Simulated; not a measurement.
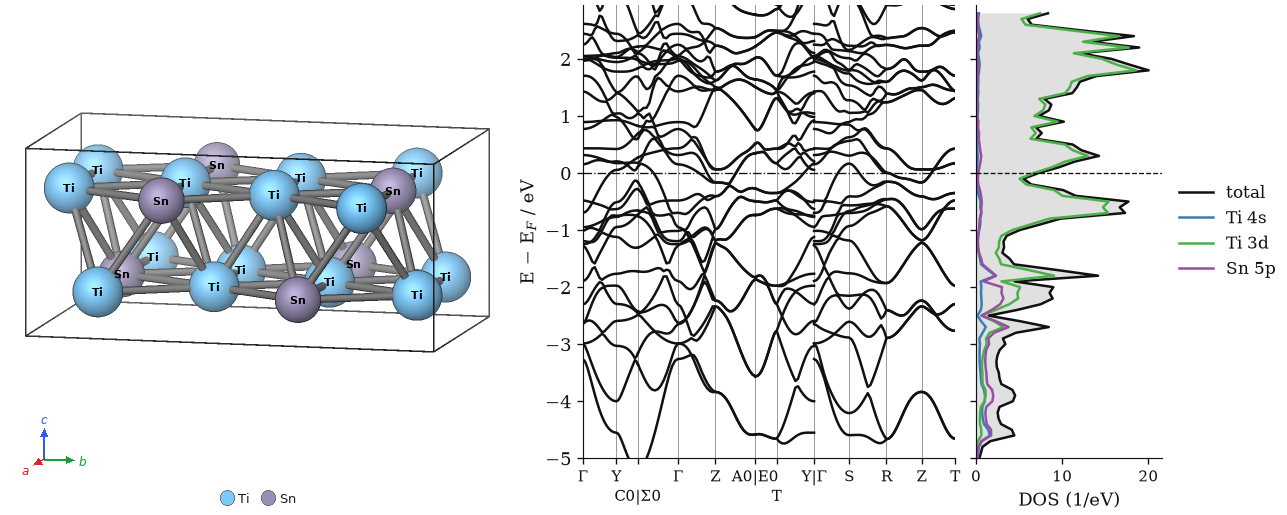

Band structure and density of states, beside the structure. Energies are counted from the Fermi level. The partial curves are projected on Löwdin-orthogonalised atomic shells.

Structure: Ti$_{3}$Sn, space group Cmcm (No. 63), 8 atoms in the cell.

Level of theory: DFT PBE, scalar-relativistic, plane waves, PAW, no spin polarisation, 8×8×8 k mesh, Gaussian smearing of 0.1 eV.

**Is there a gap at the Fermi level?**

A metal: 3 bands cross the Fermi level along this path.

**By band count a gap could open at this filling. What closes it?**

The last band that the electron count would fill rises to 0.17 eV above the Fermi level at S, leaving holes there, and the next band dips to 0.19 eV below it between Z and A0, holding electrons: an overlap of 0.36 eV.

**What is the density of states at the Fermi level?**

The density of states at the Fermi level isn't well fixed here: it changes fast, and within 0.3 eV it runs from 5.5 to 14 per eV and cell.

**Which levels at Y lie nearest to the Fermi level?**

At Y the nearest levels lie 0.51 eV below and 0.06 eV above the Fermi level.

The PBE single point behind this (8 atoms in its input) took 3.6 min on one thread of Arm Neoverse V2, with a peak memory of 1.3 GiB. The command was `dft run input.yaml --threads 1 --pin off --max-ram 2560MiB --backend cpu --events-out ev --progress --plain --runs-dir out`. The host was shared, so the time is rough. The program was a development build.
